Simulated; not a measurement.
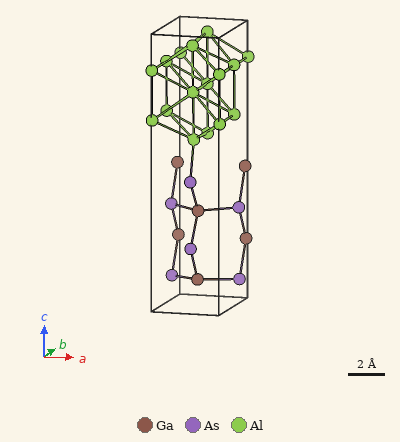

*The structure (ball-and-stick view of the cell of the calculation, seen slightly off an axis).*

Single-point calculation of Al$_{5}$Ga$_{2}$As$_{2}$

Al$_{5}$Ga$_{2}$As$_{2}$ (interface cell, 18 atoms in the cell), computed with DFT, LDA, plane waves, PAW, no spin polarisation.

The structure derives from a Materials Project entry.

Input
```yaml
crystal:
  lattice:
    - [3.9621891203, 0.0, 0.0]
    - [0.0, 5.6033815906, 0.0]
    - [0.0, 0.0, 15.8537246328]
  atoms:
    - { symbol: Ga, position: [-0.4994606075, 0.4384663095, 0.0955836334] }
    - { symbol: As, position: [0.0002369561, 0.7239640402, 0.0854782119] }
    - { symbol: Ga, position: [-0.9987278466, 0.9470495471, 0.2180495551] }
    - { symbol: As, position: [-0.4987398848, 1.19606946, 0.2207342388] }
    - { symbol: Ga, position: [-1.4986464766, 1.4544715005, 0.3420187274] }
    - { symbol: As, position: [-0.9986944284, 1.699561688, 0.3453234845] }
    - { symbol: Ga, position: [-1.9988141903, 1.9148019454, 0.4806101641] }
    - { symbol: As, position: [-1.4983540729, 2.1838786152, 0.461786916] }
    - { symbol: Al, position: [-1.5034227562, 2.3200029277, 0.6069245745] }
    - { symbol: Al, position: [-1.5035873203, 1.8002945414, 0.599359073] }
    - { symbol: Al, position: [-2.0035748874, 2.5494244547, 0.6898024718] }
    - { symbol: Al, position: [-2.0038089486, 2.0451308686, 0.6866973419] }
    - { symbol: Al, position: [-2.5038612248, 2.7936970196, 0.7774754843] }
    - { symbol: Al, position: [-2.5033260276, 2.2923572974, 0.7792644027] }
    - { symbol: Al, position: [-3.0036658693, 3.0342345207, 0.8670654641] }
    - { symbol: Al, position: [-3.0036878339, 2.5431703747, 0.8684876182] }
    - { symbol: Al, position: [-3.5036068372, 3.2747935957, 0.9483403634] }
    - { symbol: Al, position: [-3.5037543276, 2.788630833, 0.9653961826] }
  symmetry: { detect: false }
basis:
  ecutwfc: 420
  xc_grid: 3
kpoints:
  mp_grid: { grid: [9, 6, 2] }
hamiltonian:
  xc: lda
scf:
  occupations: { method: gaussian, width: 0.1 }
output:
  forces: true
  eigenvalues: true
  stress: true
```

Launched with:
```bash
dft run input.yaml --threads 4 --pin off --max-ram 8192MiB --backend cpu --events-out ev --progress --plain --runs-dir out
```

Output
```
Engine: dft, aarch64-unknown-linux-gnu
Pseudopotentials: kind: paw
Pseudopotential: Ga, paw, valence charge 13, recommended cutoff 420 eV (normal), Ga.paw
Pseudopotential: As, paw, valence charge 15, recommended cutoff 420 eV (normal), As.paw
Pseudopotential: Al, paw, valence charge 3, recommended cutoff 420 eV (normal), Al.paw
Functional definition: SPW92
  exchange = slater_x
  correlation = pw_c
Crystal: 18 atoms, lattice volume = 351.979 Å³
Basis set: ecut = 420 eV, 6907 PW (Γ), exchange–correlation on 81×120×324 points (27 copies of the dense FFT grid, shifted against one another)
Bands: 89, of which v1, the nominal top of the filled ones, is band 71 counted from 1 (70 counted from 0)
Symmetry: 1 space group operations
k-points: 56 of 108 (time reversal used)
Non-local potential: Ga, projectors of the file, l = 0: 2, l = 1: 2, l = 2: 3, l = 3: 1
Non-local potential: As, projectors of the file, l = 0: 2, l = 1: 2, l = 2: 3, l = 3: 1
Non-local potential: Al, projectors of the file, l = 0: 2, l = 1: 2, l = 2: 1
PAW form: soft (Blöchl's): semilocal exchange-correlation on the pseudo side does not see the compensation charge
PAW frozen core: Ga, regenerated for the run's functional, and the local potential with it (the file was generated under x = pbe(κ = 0.804, μ = 0.2195149727645171), c = pbe(β = 0.06672455060314922))
PAW frozen core: As, regenerated for the run's functional, and the local potential with it (the file was generated under x = pbe(κ = 0.804, μ = 0.2195149727645171), c = pbe(β = 0.06672455060314922))
PAW frozen core: Al, regenerated for the run's functional, and the local potential with it (the file was generated under x = pbe(κ = 0.804, μ = 0.2195149727645171), c = pbe(β = 0.06672455060314922))
PAW one-centre angular grid: Ga, 590 points (default); XC on 64 Gauss nodes
PAW one-centre angular grid: As, 590 points (default); XC on 64 Gauss nodes
PAW one-centre angular grid: Al, 110 points (default); XC on 64 Gauss nodes
Initial density: superposition of atomic densities (neutral atoms: chi_scale 0, normalization atom), corrected by the library's trained network
Initial wavefunctions: pseudopotential atomic-orbital guess
Functional: x = slater, c = lda
SCF iter   1: F=—  HF=-39051.646236 eV  |F-HF|=—  |Δ(HF+E_count)|=         —  Δρ=4.67e-3  dr2=3.34e-1  ethr=1.77e-3  ⟨swp⟩=6.7  Hψ=20694  notcnv=0  defer=51
preconditioner: auto → Kerker (q_TF=auto, 2.345 Å⁻¹)  [metal: Δε(μ)=0.022 eV  Ē_g=11.462 eV  σ=0.100 eV  W_gap=0.12  n_scr=84 (ndim 8)  ℏωp=20.0 eV  f_vac=0.007  D(μ)=5.53/eV (n_scr^D=28)]
SCF iter   2: F=—  HF=-39051.623844 eV  |F-HF|=—  |Δ(HF+E_count)|=   2.24e-2  Δρ=2.83e-3  dr2=1.65e-1  ethr=2.35e-4  ⟨swp⟩=1.0  Hψ=5768  notcnv=0  defer=60
SCF iter   3: F=—  HF=-39051.610345 eV  |F-HF|=—  |Δ(HF+E_count)|=   1.35e-2  Δρ=6.38e-4  dr2=2.46e-2  ethr=1.16e-4  ⟨swp⟩=1.7  Hψ=4478  notcnv=0  defer=60
SCF iter   4: F=—  HF=-39051.609158 eV  |F-HF|=—  |Δ(HF+E_count)|=   1.19e-3  Δρ=4.23e-4  dr2=5.21e-3  ethr=1.73e-5  ⟨swp⟩=2.4  Hψ=7319  notcnv=0  defer=60
SCF iter   5: F=—  HF=-39051.608575 eV  |F-HF|=—  |Δ(HF+E_count)|=   5.84e-4  Δρ=2.87e-4  dr2=1.62e-3  ethr=3.67e-6  ⟨swp⟩=2.0  Hψ=7194  notcnv=0  defer=60
SCF iter   6: F=—  HF=-39051.608253 eV  |F-HF|=—  |Δ(HF+E_count)|=   3.21e-4  Δρ=1.33e-4  dr2=1.86e-4  ethr=1.14e-6  ⟨swp⟩=2.0  Hψ=7238  notcnv=0  defer=60
SCF iter   7: F=—  HF=-39051.608221 eV  |F-HF|=—  |Δ(HF+E_count)|=   3.20e-5  Δρ=5.18e-5  dr2=2.66e-5  ethr=1.31e-7  ⟨swp⟩=2.0  Hψ=7517  notcnv=0  defer=60
SCF iter   8: F=—  HF=-39051.608267 eV  |F-HF|=—  |Δ(HF+E_count)|=   4.59e-5  Δρ=2.00e-5  dr2=3.23e-6  ethr=1.88e-8  ⟨swp⟩=2.0  Hψ=8049  notcnv=0  defer=73
SCF iter   9: F=—  HF=-39051.608267 eV  |F-HF|=—  |Δ(HF+E_count)|=   1.68e-7  Δρ=6.45e-6  dr2=4.65e-7  ethr=2.28e-9  ⟨swp⟩=2.8  Hψ=7529  notcnv=0  defer=73
SCF iter  10: F=—  HF=-39051.608267 eV  |F-HF|=—  |Δ(HF+E_count)|=   3.33e-8  Δρ=4.20e-6  dr2=1.23e-7  ethr=7.04e-11  ⟨swp⟩=11.5  Hψ=23517  notcnv=0
SCF iter  11: F=-39051.608267 eV  HF=-39051.608267 eV  |F-HF|=6.59e-8  |Δ(HF+E_count)|=   3.07e-8  Δρ=2.82e-6  dr2=5.02e-8  ethr=7.04e-11  ⟨swp⟩=4.2  Hψ=17184  notcnv=0
SCF 1 converged in 11 iterations: F = -39051.608267 eV  dr2 = 5.02e-8
  greatest PAW one-centre occupation: 0.999 electrons in one spin orbital (limit 2), on the As atom at site 7 (counted from 0), in its partial waves of l = 2
```

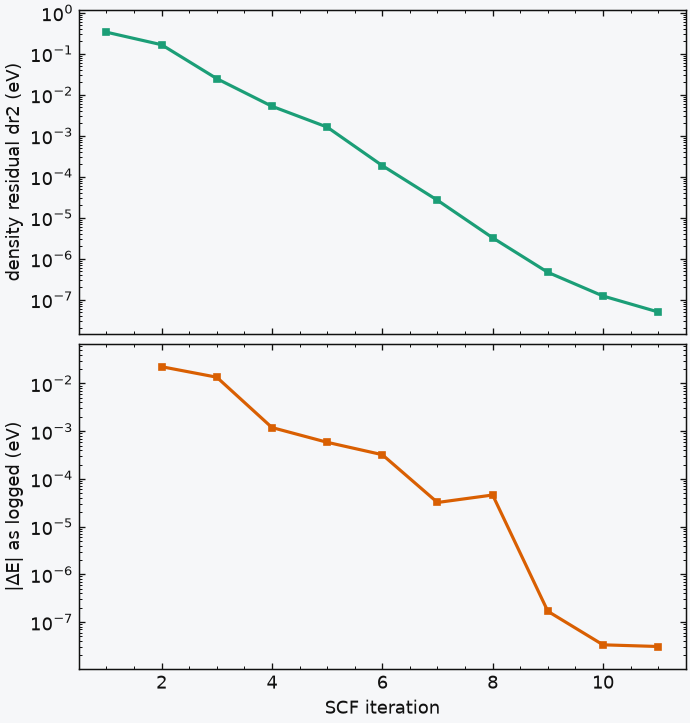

*Convergence of the self-consistent field: density residual dr2 and size of the energy change against the SCF iteration.*

The residual falls at every step.

```
SCF converged after 11 iterations
Free energy (F): -39051.608267 eV
Harris-Foulkes:  -39051.608267 eV  (|F-HF|=6.59e-8)
Internal energy: -39051.580776 eV  (E = F + TS)
E sigma→0 (E₀):  -39051.594522 eV
Entropy (-TS):   -0.027491 eV (-1.527 meV/atom)
Fermi energy:    7.715197 eV
--- Per-component energies (eV) ---
  E_band       = -1240.834468
  E_kinetic    = 1110.868639
  E_local      = -33188.406295  (includes V_loc(G=0)·N_el)
  E_nonlocal   = -845.515684
  E_hartree    = 16656.041141
  E_xc         = -985.822908
  E_vxc        = -847.158477  (∫ρ·V_xc dr)
  E_paw        = -19095.867137  (= ΣΔE_a)
  E_vpaw       = -782.698782  (= ΣTr[D̂ρ^β])
  E_aug_tail   = -0.000490  (compensation charges beyond the density's cutoff)
  E_ewald      = -2718.650046
  E_core_change = 15.772005  (= ΣΔE_core)
  E_smearing   = -0.027491  (= −TS)
  E_closure    = -0.000000  (closes the sum)
  Σ components = -39051.608267   (vs F -39051.608267, Δ=0.00e0)
--- Forces (eV/Å), atoms counted from 1 ---
  atom   1  Ga    -0.00002600     0.00230851     0.00210280
  atom   2  As     0.00062942    -0.00024610    -0.00401180
  atom   3  Ga     0.00010853    -0.00038383    -0.00097262
  atom   4  As     0.00020148    -0.00229138     0.00161763
  atom   5  Ga     0.00001517    -0.00039747     0.00005463
  atom   6  As    -0.00006680     0.00125500     0.00277030
  atom   7  Ga     0.00018903     0.00346317     0.00003409
  atom   8  As     0.00014719    -0.00523371     0.00214934
  atom   9  Al    -0.00003473    -0.00168079    -0.00349135
  atom  10  Al    -0.00013025     0.00286909     0.00124035
  atom  11  Al    -0.00014571     0.00188033     0.00035413
  atom  12  Al    -0.00020747    -0.00006036    -0.00070516
  atom  13  Al    -0.00004836     0.00035998    -0.00042098
  atom  14  Al     0.00032701     0.00049070    -0.00085360
  atom  15  Al    -0.00015793    -0.00263633     0.00139321
  atom  16  Al    -0.00022027     0.00147698     0.00235116
  atom  17  Al    -0.00005077    -0.00359186    -0.00290256
  atom  18  Al    -0.00052950     0.00244719    -0.00061184
  max |Σ_I F_I| component: 9.77e-5 eV/Å
--- Stress (GPa, compression-positive) ---
       -1.916053       0.010723      -0.012801
        0.010723       0.902201       0.503343
       -0.012801       0.503343      -0.002433
  P = ⅓ Tr σ = -0.3388 GPa (-3.388 kbar)
--- Band table (eV; the first three rows and the last of 56) ---
  k-point 0: bands = ["-27.9254", "-27.9199", "-27.9058", "-27.9043", "-27.8965", "-27.8906", "-27.8903", "-27.8871", "-27.8790", "-27.8781", "-27.8680", "-27.8579", "-27.8563", "-27.8468", "-27.8401", "-27.8377", "-27.8333", "-27.8246", "-27.8116", "-27.8078", "-7.5472", "-7.4889", "-7.4518", "-7.4385", "-7.4299", "-7.4002", "-7.3926", "-7.3881", "-7.3833", "-7.3778", "-7.3671", "-7.3553", "-7.3483", "-7.3349", "-7.3345", "-7.3203", "-7.3142", "-7.2807", "-7.2738", "-7.2707", "-5.1848", "-4.4518", "-3.7261", "-3.0436", "-2.9757", "-1.3391", "0.5526", "0.6796", "1.2973", "1.5076", "1.6329", "2.5295", "2.7762", "3.0517", "3.0742", "4.0535", "4.4223", "4.7507", "4.8905", "5.2893", "5.4823", "5.4975", "5.8322", "6.1765", "6.4452", "6.7043", "6.8349", "6.8835", "7.3610", "7.4556", "8.0077", "8.5031", "8.8694", "9.0158", "9.3771", "9.4364", "9.6067", "9.6753", "9.7183", "9.8596", "10.6299", "10.7508", "10.8359", "11.0567", "11.2539", "11.2589", "11.3318", "11.4082", "11.7569"]
  k-point 1: bands = ["-27.9254", "-27.9199", "-27.9058", "-27.9043", "-27.8965", "-27.8906", "-27.8903", "-27.8871", "-27.8790", "-27.8781", "-27.8680", "-27.8579", "-27.8563", "-27.8468", "-27.8401", "-27.8377", "-27.8333", "-27.8246", "-27.8116", "-27.8078", "-7.5472", "-7.4889", "-7.4518", "-7.4385", "-7.4299", "-7.4002", "-7.3926", "-7.3881", "-7.3833", "-7.3778", "-7.3671", "-7.3553", "-7.3483", "-7.3349", "-7.3345", "-7.3203", "-7.3142", "-7.2807", "-7.2738", "-7.2707", "-5.1831", "-4.4678", "-3.6496", "-3.2112", "-2.8839", "-1.2917", "0.3082", "0.9783", "1.3717", "1.4363", "1.5660", "2.0807", "3.0657", "3.3338", "3.5025", "3.6843", "4.3974", "4.4902", "4.9358", "5.1197", "5.1731", "5.6844", "5.7457", "6.1456", "6.6615", "6.9738", "7.1027", "7.1353", "7.2454", "7.3216", "8.0159", "8.3327", "8.8647", "8.9610", "9.2810", "9.4354", "9.6041", "9.6540", "9.7782", "9.8939", "10.0325", "10.6267", "11.0416", "11.1786", "11.2896", "11.3665", "11.4387", "11.5902", "11.6598"]
  k-point 2: bands = ["-27.9254", "-27.9199", "-27.9058", "-27.9043", "-27.8965", "-27.8906", "-27.8903", "-27.8871", "-27.8790", "-27.8781", "-27.8680", "-27.8579", "-27.8563", "-27.8468", "-27.8401", "-27.8377", "-27.8333", "-27.8246", "-27.8116", "-27.8078", "-7.5444", "-7.4895", "-7.4524", "-7.4374", "-7.4332", "-7.4015", "-7.3913", "-7.3903", "-7.3830", "-7.3794", "-7.3649", "-7.3558", "-7.3516", "-7.3341", "-7.3340", "-7.3222", "-7.3126", "-7.2810", "-7.2738", "-7.2701", "-5.0833", "-4.3872", "-3.7229", "-3.2480", "-2.8985", "-1.2575", "0.0147", "0.5108", "0.8846", "1.5132", "1.9227", "2.0115", "3.0330", "3.3288", "3.9428", "4.1665", "4.4487", "4.8705", "4.9964", "5.4006", "5.4352", "5.5508", "5.6529", "6.4187", "6.7858", "6.7874", "7.0004", "7.1592", "7.3591", "7.4458", "7.8319", "8.2563", "8.4341", "8.5737", "8.9792", "9.5107", "9.5407", "9.6536", "9.9361", "9.9839", "10.1713", "10.6508", "10.9180", "10.9558", "11.2381", "11.3689", "11.4573", "11.6655", "11.7614"]
  k-point 55: bands = ["-27.9240", "-27.9203", "-27.9056", "-27.9046", "-27.8963", "-27.8911", "-27.8903", "-27.8867", "-27.8794", "-27.8770", "-27.8672", "-27.8578", "-27.8567", "-27.8473", "-27.8392", "-27.8371", "-27.8336", "-27.8245", "-27.8108", "-27.8081", "-7.5600", "-7.5154", "-7.4798", "-7.4374", "-7.4103", "-7.4077", "-7.3949", "-7.3928", "-7.3782", "-7.3738", "-7.3660", "-7.3519", "-7.3431", "-7.3424", "-7.3336", "-7.3225", "-7.3140", "-7.2889", "-7.2702", "-7.2523", "-3.7994", "-3.3588", "-3.2220", "-3.0124", "-1.2117", "-0.3374", "-0.0391", "0.5812", "0.7992", "1.0428", "1.4554", "1.8285", "1.9295", "2.7363", "2.8392", "3.1976", "3.6901", "4.0434", "4.1893", "4.2982", "4.6026", "4.6855", "4.8291", "5.0079", "5.2129", "5.3328", "5.6217", "5.6775", "5.9438", "6.3974", "6.6045", "6.8247", "7.5652", "7.6923", "7.7929", "8.5639", "8.7927", "9.5095", "9.6211", "9.9017", "10.1331", "10.2993", "10.4849", "10.5981", "11.2153", "11.4619", "11.6396", "12.0114", "12.5353"]
```

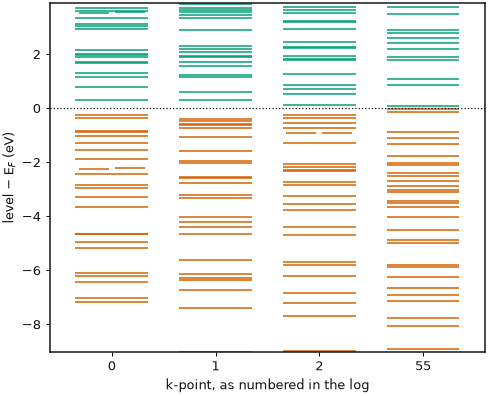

*Kohn–Sham levels near the Fermi level (dotted) at the few k-points that the log prints; levels within 0.02 eV of each other stand side by side.*

The system is metallic on the full mesh.

Summary

```json
{"quantity": "outcome", "value": "converged"}
{"quantity": "electrons treated", "value": "142"}
{"quantity": "free energy", "value": "−39051.6083 eV"}
{"quantity": "Fermi energy", "value": "7.715 eV"}
{"quantity": "gap on the k-point mesh", "value": "none (metallic)"}
{"quantity": "largest force (length of the vector)", "value": "0.006 eV/Å"}
{"quantity": "hardware", "value": "4 threads of Arm Neoverse V1, 24 GiB of memory available, shared host"}
{"quantity": "wall time", "value": "66 s (CPU time 4.3 min)"}
{"quantity": "peak memory", "value": "1.6 GiB"}
```

Notes

Settings chosen away from the usual ones: basis.xc_grid set to 3; crystal.symmetry set to {"detect": false}.
